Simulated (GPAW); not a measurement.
# Bands of AlP along high-symmetry lines

AlP, cubic, space group F4̄3m (No. 216), with a = 5.451 Å. The plot shows bands calculated in GPAW with the PBE functional (a plane-wave cutoff of 450 eV). Dots are the computed points. Zero is the top of the valence band.

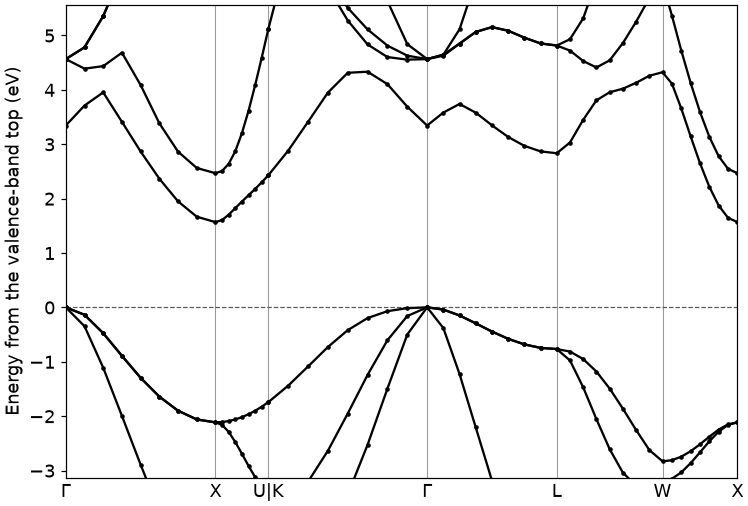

**Where on the path is the highest filled state?** At Γ.

**Where does the lowest empty state lie?** At X.

**Is the gap on this path direct, and how large is it?** Indirect, 1.57 eV; the smallest vertical gap is 3.34 eV.

PBE as a rule gives too small a gap, so the measured one is probably larger.

Wall times in the study that this comes from, which may hold more runs than are used here (GPAW, PBE, AlP, 2 atoms, cutoff 450 eV), all on 4 MPI ranks of Arm Neoverse V2, shared host:

| run | k-mesh | wall time |
| --- | --- | --- |
| SCF | 8×8×8 | 3.2 s |
| bands | – | 3.4 s |

Each time is that of one step. Some steps read the files of earlier runs, which need not all be listed here.
